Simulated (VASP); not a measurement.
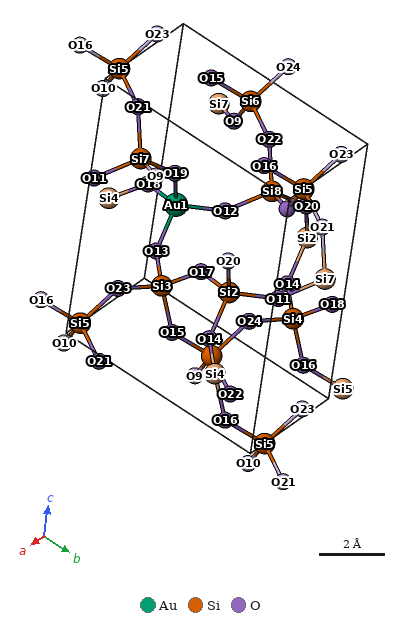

*The structure as given in the input (ball-and-stick view of the reduced cell, seen slightly off an axis; neighbours outside the cell are drawn fainter; atoms are numbered from 1 in the order of the input).*

Efg calculation of AuSi₇O₁₆ (charge −1) (part 1 of 3)

The run: efg calculation of AuSi₇O₁₆ (defect cell, 24 atoms in the cell, total charge −1). Method and program: Kohn-Sham DFT of a periodic cell, PBE, VASP PAW PBE potentials, recommended, no spin polarisation (VASP 6.6.1).

The structure derives from an entry of the Crystallography Open Database. It belongs to a series of runs on one base structure; here: Au on a Si site, charge -1, host positions.

## OSZICAR
```
N       E                     dE             d eps       ncg     rms          rms(c)
DAV:   1     0.947404046002E+03    0.94740E+03   -0.72426E+04  1720   0.147E+03
DAV:   2    -0.108285202998E+03   -0.10557E+04   -0.10313E+04  2036   0.347E+02
DAV:   3    -0.184388254909E+03   -0.76103E+02   -0.75612E+02  2072   0.982E+01
DAV:   4    -0.185635072473E+03   -0.12468E+01   -0.12410E+01  2088   0.131E+01
DAV:   5    -0.185662831715E+03   -0.27759E-01   -0.27708E-01  2088   0.182E+00    0.115E+02
RMM:   6    -0.156140312711E+03    0.29523E+02   -0.11054E+02  1801   0.337E+01    0.785E+01
RMM:   7    -0.157064198829E+03   -0.92389E+00   -0.16699E+01  2023   0.122E+01    0.304E+01
RMM:   8    -0.156743809857E+03    0.32039E+00   -0.22458E+00  2084   0.478E+00    0.154E+01
RMM:   9    -0.156561244702E+03    0.18257E+00   -0.54032E-01  2059   0.249E+00    0.110E+01
RMM:  10    -0.156547151553E+03    0.14093E-01   -0.23594E-01  2080   0.174E+00    0.111E+01
RMM:  11    -0.156521885282E+03    0.25266E-01   -0.31441E-02  2081   0.598E-01    0.681E+00
RMM:  12    -0.156508950973E+03    0.12934E-01   -0.80444E-03  2052   0.338E-01    0.302E+00
RMM:  13    -0.156578136297E+03   -0.69185E-01   -0.55485E-02  2179   0.715E-01    0.137E+01
RMM:  14    -0.156515126728E+03    0.63010E-01   -0.12894E-02  2053   0.397E-01    0.398E+00
RMM:  15    -0.156509440095E+03    0.56866E-02   -0.72822E-03  2042   0.292E-01    0.610E+00
RMM:  16    -0.156504828878E+03    0.46112E-02   -0.16740E-03  2061   0.131E-01    0.802E-01
RMM:  17    -0.156507375361E+03   -0.25465E-02   -0.72081E-04  2029   0.115E-01    0.526E+00
RMM:  18    -0.156504741279E+03    0.26341E-02   -0.34470E-04  2054   0.813E-02    0.181E+00
RMM:  19    -0.156505054194E+03   -0.31291E-03   -0.16907E-04  2059   0.589E-02    0.386E+00
RMM:  20    -0.156503854421E+03    0.11998E-02   -0.10248E-04  2106   0.350E-02    0.167E+00
RMM:  21    -0.156503923861E+03   -0.69440E-04   -0.82976E-05  2095   0.420E-02    0.274E+00
RMM:  22    -0.156503356556E+03    0.56731E-03   -0.46872E-05  2117   0.213E-02    0.133E+00
RMM:  23    -0.156503229639E+03    0.12692E-03   -0.49616E-05  2135   0.317E-02    0.170E+00
RMM:  24    -0.156503008796E+03    0.22084E-03   -0.21040E-05  2113   0.131E-02    0.877E-01
RMM:  25    -0.156502927126E+03    0.81671E-04   -0.23684E-05  2134   0.211E-02    0.944E-01
RMM:  26    -0.156502825460E+03    0.10167E-03   -0.25090E-05  2198   0.145E-02    0.175E-01
RMM:  27    -0.156502794285E+03    0.31175E-04   -0.19496E-05  2153   0.195E-02    0.213E-01
RMM:  28    -0.156502796127E+03   -0.18418E-05   -0.65717E-06  2106   0.770E-03    0.155E-01
RMM:  29    -0.156502793478E+03    0.26488E-05   -0.43077E-06  2087   0.920E-03    0.839E-02
RMM:  30    -0.156502791030E+03    0.24481E-05   -0.48620E-07  2013   0.247E-03    0.784E-02
RMM:  31    -0.156502790529E+03    0.50107E-06   -0.11068E-07  1915   0.100E-03    0.482E-02
RMM:  32    -0.156502790174E+03    0.35418E-06   -0.71682E-08  1733   0.106E-03    0.330E-02
RMM:  33    -0.156502790013E+03    0.16191E-06   -0.62314E-08  1684   0.882E-04    0.101E-02
RMM:  34    -0.156502789973E+03    0.39263E-07   -0.35962E-08  1516   0.739E-04    0.290E-03
RMM:  35    -0.156502789980E+03   -0.69231E-08   -0.38544E-09  1306   0.248E-04
   1 F= -.15650279E+03 E0= -.15649469E+03  d E =-.162062E-01
```

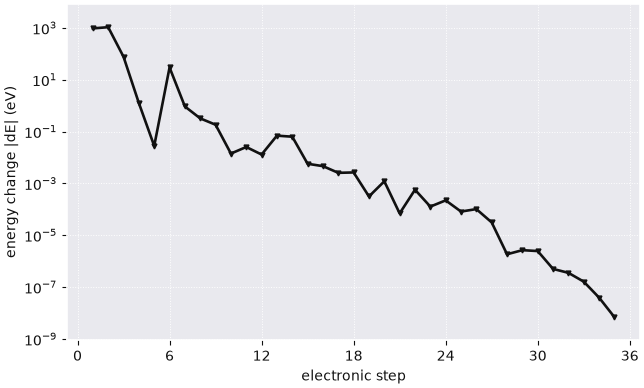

*Convergence of the self-consistent field: energy change |dE| against the electronic step.*

It takes 35 electronic steps. The density is held fixed in the first few steps, and dE rises again when its update begins.

## Parts of OUTCAR
```
SYSTEM = Si7AuO16
   PREC = Accurate
   ENCUT = 520
   EDIFF = 1E-8
   ISMEAR = -1
   LREAL = Auto
   LASPH = .True.
   NELM = 100
   ISIF = 2
   GGA = PE
   NELECT = 136.0

 ion  position               nearest neighbor table
   1  0.250  0.250  0.568-  13 1.62  19 1.62  18 1.62  12 1.62   3 3.02   4 3.02   7 3.02   8 3.02

   2  0.750  0.750  0.068-  14 1.62  20 1.62  17 1.62  11 1.62   3 3.02   4 3.02   7 3.02   8 3.02

   3  0.943  0.307  0.375-  15 1.62  17 1.62  13 1.62  23 1.62   1 3.02   2 3.02   5 3.02   6 3.02

   4  0.443  0.807  0.875-  16 1.62  18 1.62  14 1.62  24 1.62   1 3.02   2 3.02   5 3.02   6 3.02

   5  0.000  0.000  0.182-  10 1.62  23 1.62  21 1.62  16 1.62   3 3.02   4 3.02   7 3.02   8 3.02

   6  0.500  0.500  0.682-   9 1.62  24 1.62  22 1.62  15 1.62   3 3.02   4 3.02   7 3.02   8 3.02

   7  0.557  0.193  0.125-  11 1.62  21 1.62  19 1.62   9 1.62   1 3.02   2 3.02   5 3.02   6 3.02

   8  0.057  0.693  0.625-  12 1.62  22 1.62  20 1.62  10 1.62   1 3.02   2 3.02   5 3.02   6 3.02

   9  0.449  0.353  0.915-   6 1.62   7 1.62
  10  0.949  0.853  0.415-   5 1.62   8 1.62
  11  0.592  0.960  0.176-   7 1.62   2 1.62
  12  0.092  0.460  0.676-   8 1.62   1 1.62
  13  0.103  0.199  0.533-   1 1.62   3 1.62
  14  0.603  0.699  0.033-   2 1.62   4 1.62
  15  0.710  0.342  0.522-   3 1.62   6 1.62
  16  0.210  0.842  0.022-   4 1.62   5 1.62
  17  0.908  0.540  0.228-   3 1.62   2 1.62
  18  0.408  0.040  0.728-   4 1.62   1 1.62
  19  0.397  0.301  0.335-   1 1.62   7 1.62
  20  0.897  0.801  0.835-   2 1.62   8 1.62
  21  0.790  0.158  0.074-   7 1.62   5 1.62
  22  0.290  0.658  0.574-   8 1.62   6 1.62
  23  0.051  0.147  0.217-   5 1.62   3 1.62
  24  0.551  0.647  0.717-   6 1.62   4 1.62

  LATTYP: Found a body centered tetragonal cell.
 ALAT       =     6.9761740818
 C/A-ratio  =     1.8533081096

  Lattice vectors:

 A1 = (  -4.9329000000,   0.0000000000,   6.4645000000)
 A2 = (   4.9329000000,   0.0000000000,   6.4645000000)
 A3 = (   0.0000000000,   4.9329000000,  -6.4645000000)

Analysis of symmetry for initial positions (statically):
=====================================================================
 Subroutine PRICEL returns:
 Original cell was already a primitive cell.

 Routine SETGRP: Setting up the symmetry group for a
 body centered tetragonal supercell.

 Subroutine GETGRP returns: Found  2 space group operations
 (whereof  1 operations were pure point group operations)
 out of a pool of 16 trial point group operations.

The static configuration has the point symmetry C_1 .
 The point group associated with its full space group is C_2 .

Analysis of symmetry for dynamics (positions and initial velocities):
=====================================================================
 Subroutine PRICEL returns:
 Original cell was already a primitive cell.

 Routine SETGRP: Setting up the symmetry group for a
 body centered tetragonal supercell.

 Subroutine GETGRP returns: Found  2 space group operations
 (whereof  1 operations were pure point group operations)
 out of a pool of 16 trial point group operations.

The dynamic configuration has the point symmetry C_1 .
 The point group associated with its full space group is C_2 .

 Subroutine INISYM returns: Found  2 space group operations
 (whereof  1 operations are pure point group operations),
 and found     1 'primitive' translations

----------------------------------------------------------------------------------------

                                     Primitive cell

  volume of cell :     314.6079

  direct lattice vectors                    reciprocal lattice vectors
     0.000000000  4.932900000  6.464500000    -0.101360255  0.101360255  0.077345502
     4.932900000  0.000000000  6.464500000     0.101360255 -0.101360255  0.077345502
     4.932900000  4.932900000  0.000000000     0.101360255  0.101360255 -0.077345502

  length of vectors
     8.131621158  8.131621158  6.976174082     0.162880721  0.162880721  0.162880721

  position of ions in fractional coordinates (direct lattice)
     0.250000000  0.250000000  0.567705000
     0.750000000  0.750000000  0.067705000
     0.942705000  0.307295000  0.375000000
     0.442705000  0.807295000  0.875000000
     0.000000000  0.000000000  0.182295000
     0.500000000  0.500000000  0.682295000
     0.557295000  0.192705000  0.125000000
     0.057295000  0.692705000  0.625000000
     0.449080000  0.352850000  0.915490000
     0.949080000  0.852850000  0.415490000
     0.592420000  0.959510000  0.175920000
     0.092420000  0.459510000  0.675920000
     0.102850000  0.199080000  0.532580000
     0.602850000  0.699080000  0.032580000
     0.709510000  0.342420000  0.522150000
     0.209510000  0.842420000  0.022150000
     0.907580000  0.540490000  0.227850000
     0.407580000  0.040490000  0.727850000
     0.397150000  0.300920000  0.334510000
     0.897150000  0.800920000  0.834510000
     0.790490000  0.157580000  0.074080000
     0.290490000  0.657580000  0.574080000
     0.050920000  0.147150000  0.217420000
     0.550920000  0.647150000  0.717420000

  ion indices of the primitive-cell ions
   primitive index   ion index
                 1           1
                 2           2
                 3           3
                 4           4
                 5           5
                 6           6
                 7           7
                 8           8
                 9           9
                10          10
                11          11
                12          12
                13          13
                14          14
                15          15
                16          16
                17          17
                18          18
                19          19
                20          20
                21          21
                22          22
                23          23
                24          24

----------------------------------------------------------------------------------------

 KPOINTS: regular mesh

Automatic generation of k-mesh.
 Grid dimensions read from file:
 generate k-points for:    3    3    3

 Generating k-lattice:

  Cartesian coordinates                     Fractional coordinates (reciprocal lattice)
    -0.033786752  0.033786752  0.025781834     0.333333333  0.000000000  0.000000000
     0.033786752 -0.033786752  0.025781834     0.000000000  0.333333333  0.000000000
     0.033786752  0.033786752 -0.025781834     0.000000000  0.000000000  0.333333333

  Length of vectors
     0.054293574  0.054293574  0.054293574

  Shift w.r.t. Gamma in fractional coordinates (k-lattice)
     0.000000000  0.000000000  0.000000000

 Subroutine IBZKPT returns following result:
 ===========================================

 Found     10 irreducible k-points:

 Following reciprocal coordinates:
            Coordinates               Weight
  0.000000  0.000000  0.000000      1.000000
  0.333333 -0.000000  0.000000      2.000000
 -0.000000 -0.000000 -0.333333      4.000000
 -0.000000  0.333333  0.000000      2.000000
  0.333333  0.333333  0.000000      2.000000
 -0.333333  0.333333  0.000000      2.000000
  0.333333  0.333333 -0.333333      2.000000
  0.333333  0.000000  0.333333      4.000000
 -0.333333  0.000000  0.333333      4.000000
  0.000000 -0.333333  0.333333      4.000000
   k-points           NKPTS =     10   k-points in BZ     NKDIM =     10   number of bands    NBANDS=     86
   number of dos      NEDOS =    301   number of ions     NIONS =     24
   total plane-waves  NPLWV = 194400
   dimension x,y,z NGX =    60 NGY =   60 NGZ =   54
   dimension x,y,z NGXF=   120 NGYF=  120 NGZF=  108
   ions per type =               1   7  16
   NGX,Y,Z   is equivalent  to a cutoff of  12.27, 12.27, 12.87 a.u.
   NGXF,Y,Z  is equivalent  to a cutoff of  24.53, 24.53, 25.74 a.u.
 SYSTEM =  Si7AuO16
   PREC   = accura    normal or accurate (medium, high low for compatibility)
   ISTART =      0    job   : 0-new  1-cont  2-samecut
   ICHARG =      2    charge: 1-file 2-atom 10-const
   ISPIN  =      1    spin polarized calculation?
   LNONCOLLINEAR =      F non collinear calculations
   LSORBIT =      F    spin-orbit coupling
   LASPH  =      T    aspherical Exc in radial PAW
   ENCUT  =  520.0 eV  38.22 Ry    6.18 a.u.  15.12 15.12 12.97*2*pi/ulx,y,z
   NELM   =    100;   NELMIN=  2; NELMDL= -5     # of ELM steps
   EDIFF  = 0.1E-07   stopping-criterion for ELM
   LREAL  =      T    real-space projection
   EDIFFG = 0.1E-06   stopping-criterion for IOM
   NSW    =      0    number of steps for IOM
   IBRION =     -1    ionic relax: 0-MD 1-quasi-New 2-CG
   NFREE  =      0    steps in history (QN), initial steepest desc. (CG)
   ISIF   =      2    stress and relaxation
   ISYM   =      2    0-nonsym 1-usesym 2-fastsym
   POTIM  = 0.5000    time-step for ionic-motion
   TEBEG  =    0.0;   TEEND  =   0.0 temperature during run
   PSTRESS=    0.0 pullay stress
   NELECT =     136.0000    total number of electrons
   NUPDOWN=      -1.0000    fix difference up-down
   EMIN   =  10.00;   EMAX   =-10.00  energy-range for DOS
   EFERMI =   0.00;   METHOD = LEGACY
   ISMEAR =    -1;   SIGMA  =   0.01  broadening in eV -4-tet -1-fermi 0-gaus
   EFERMI_NEDOS =   21; number of points for ismear=-14 and -15
   IALGO  =     68    algorithm
   IMIX   =      4    mixing-type and parameters
     AMIX     =   0.40;   BMIX     =  1.00
     AMIX_MAG =   1.60;   BMIX_MAG =  1.00
  volume/ion in A,a.u.               =      13.11        88.46
  Fermi-wavevector in a.u.,A,eV,Ry     =   1.237840  2.339179 20.847508  1.532249
  Thomas-Fermi vector in A             =   2.372391
   LORBIT       =      0    0 simple, 1 ext, 2 COOP (PROOUT), +10 PAW based schemes
   GGA     = PE    functional components
   LHFCALC =     F    Hartree Fock is set to
   AEXX    =    0.0000 exact exchange contribution
   IVDW    =     0    specifies the selected vdW correction
   LEPSILON=     F    determine dielectric tensor
   LRPA    =     F    only Hartree local field effects (RPA)
 non-spin polarized calculation
 RMM-DIIS sequential band-by-band and
  energy-cutoff  :      520.00
  volume of cell :      314.61
 maximum number of plane-waves:      8488
   NGX = 31   NGY = 31   NGZ = 25

 number of electron     136.0000014 magnetization

 Free energy of the ion-electron system (eV)
  ---------------------------------------------------
  ext. energy  EPLUGINS =         0.00000000
  ---------------------------------------------------
  free energy    TOTEN  =      -156.50278998 eV

  energy without entropy =     -156.48658374  energy(sigma->0) =     -156.49468686

 E-fermi :   5.7386     XC(G=0):  -9.1830     alpha+bet : -9.9122

 val. band max:        5.7356184570   @ k =   0.3333   0.0000   0.3333
 cond. band min:       5.7438479615   @ k =   0.3333  -0.0000   0.0000
 fundamental gap:      0.0082295046
 Fermi energy:         5.7385742789
```

Run time: the VASP run behind this (24 atoms in its input) needed 17 min of wall time on one MPI rank of Intel Xeon Platinum 8259CL (Skylake/Cascade Lake). The command was `mpirun -np 1 vasp_std > vasp.out`. The machine was shared with other jobs.
